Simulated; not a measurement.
# Monte Carlo for the magnet MnIr

MnIr (space group P4/mmm, No. 123), a = 2.726 Å and c = 3.643 Å. Exchange couplings were calculated with the LDA functional (a plane-wave cutoff of 420 eV and 6 × 12 × 10 k-points for the magnetic cell of 4 atoms), in the antiferromagnetic state. A classical Heisenberg model with these couplings (pairs out to 10.6 Å, 576 spins in a periodic cell) was then sampled by Monte Carlo. The order parameter is 1 when all spins follow the pattern of the state that the couplings come from.

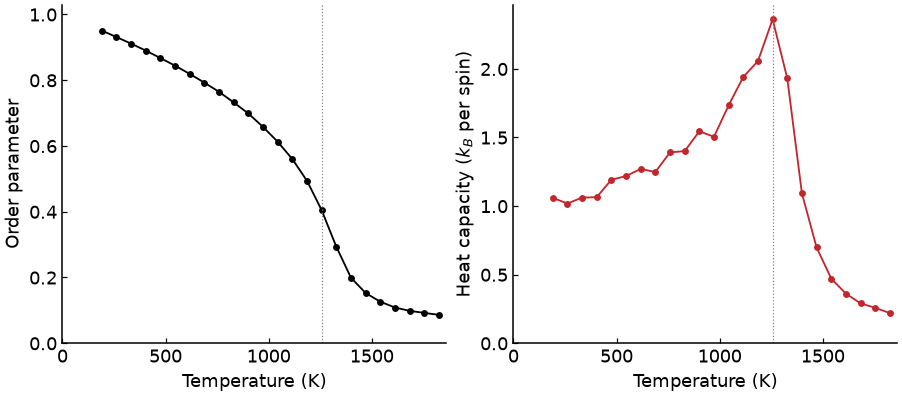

The heat capacity is highest at 1256 K, and the order parameter falls through one half at 1179 K. Mean-field theory with the same couplings gives 1587 K, 26 % more: it leaves out fluctuations, and the small cell moves the peak down by a few per cent too. The heat capacity tends to about 1 k_B per spin at low temperature, as it must for classical spins; real, quantum spins freeze out and it goes to zero. Whether the real crystal orders in this way isn't compared here.

Run time: 46 min on 2 threads of Arm Neoverse V1, shared host (SCF, exchange couplings and bands, from a saved state, LDA, spin-polarised, MnIr, 4 atoms, k-mesh 6×12×10, cutoff 420 eV). The earlier runs whose files it reads are not counted.
